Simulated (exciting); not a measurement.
Consider Li2HfO3, space group C2/m.

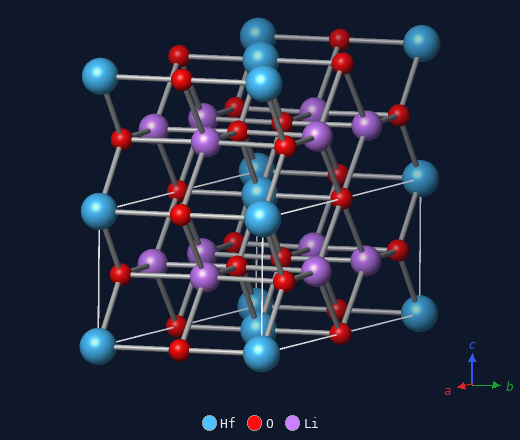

The structure (hafnium blue, oxygen red, lithium purple). 1×1×2 conventional cells are drawn. Some periodic images of atoms are drawn too.

```xyz
6
Lattice="4.8206 -2.0964 0.0000 4.8206 2.0964 0.0000 -0.0692 0.0000 3.2072" Properties=species:S:1:pos:R:3 pbc="T T T"
Hf    0.0000    0.0000    0.0000
O     1.3169    0.0000    1.6335
O     4.8206    0.0000    0.0000
O     8.2552    0.0000    1.5737
Li    3.2759    0.0000    1.5805
Li    6.2962    0.0000    1.6267
```

Absorber: atom 1, with 6 O at 2.10 Å (octahedral, site symmetry 2/m). Method: exciting, all-electron LAPW+lo, LDA, exchange and screened direct term (singlet BSE), 3×3×4 shifted k points, 29 conduction bands, |G+q| up to 3 bohr⁻¹ (2 in the exchange term), full RPA screening with nempty = 54, Lorentzian half width 2.4 eV.

What does the Hf L₃ spectrum look like, and is there a bound core exciton?

Bound core exciton? Yes on this mesh: the first bright state (over 5 % of the brightest) lies at -2.51 eV from the Kohn–Sham onset and at -2.88 eV from the lowest bare transition of its own mesh. Maxima (height): -2.0 eV (1.00).

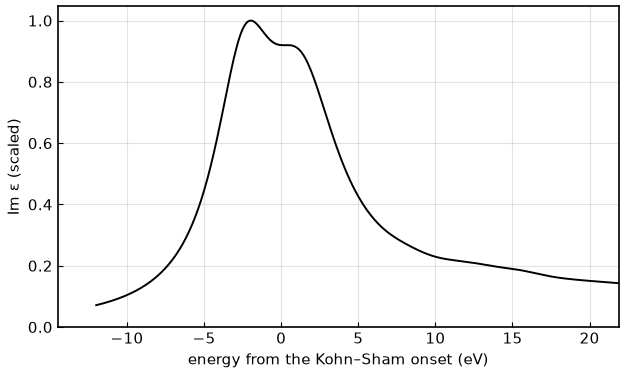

Energy from the Kohn–Sham onset, core level to the lowest empty state found on the meshes used; Im ε in relative units.

Binding energies aren't converged on 36 k points, and fine structure above the first lines is partly noise of the mesh. Exchange and the short-range direct term aren't converged in the kernel cutoff. The zero comes from the unshifted 4×4×4 ground-state mesh; it is exact only where the band minimum lies on that mesh. The conduction states carry no spin here, so the exchange coupling to the spinor core hole is only partly held. This core level is treated alone, with no coupling to its spin–orbit partner. The Kohn–Sham onset, 9444 eV, is no photon energy (tabulated edge of the element: 9561 eV): the scale needs a rigid shift. Bands and screening come from semilocal DFT, whose small gap overscreens. Vibrations and energy-dependent lifetimes are left out. The structure is a Materials Project entry, computed there, and may be a hypothetical form.

Wall times in the study that this comes from, which may hold more runs than are used here (exciting, LDA, LAPW, Li2HfO3, 6 atoms), on shared hosts:

| run | k-mesh | empty bands | hardware | runs | wall time |
| --- | --- | --- | --- | --- | --- |
| SCF | 4×4×4 | – | 4 MPI ranks of Intel Xeon at 2.70GHz | 2 | 81 s to 1.7 min each |
| core-level BSE | 3×3×4 | 29 | 4 MPI ranks of Intel Xeon at 2.70GHz | 1 | 25 min |
| independent-particle core spectrum, from stored matrix elements | 3×3×4 | 29 | 4 threads of Intel Xeon at 2.70GHz | 1 | 4.5 s |
| core-level BSE without the direct term, from stored matrix elements | 3×3×4 | 29 | 4 threads of Intel Xeon at 2.70GHz | 1 | 93 s |
| core-level BSE without exchange, from stored matrix elements | 3×3×4 | 29 | 4 threads of Intel Xeon at 2.70GHz | 1 | 88 s |
| core-level BSE (altered settings) | 3×3×4 | 29 | 4 MPI ranks of Intel Xeon at 2.70GHz | 1 | 8.4 min |

Each time is that of one step. Some steps read the files of earlier runs, which need not all be listed here.

[Banner, clock and machine lines of the logs are left out without a mark of their own.]

[Logs are printed without paths, hosts, clocks, repeated set-up lines and the standing remarks that a program may print on its own settings, such as how far it seeks lower states.]

[Hosts, paths, dates, database ids (printed as entryN), source tags and the programs' standing remarks are cut or masked in the printed files.]
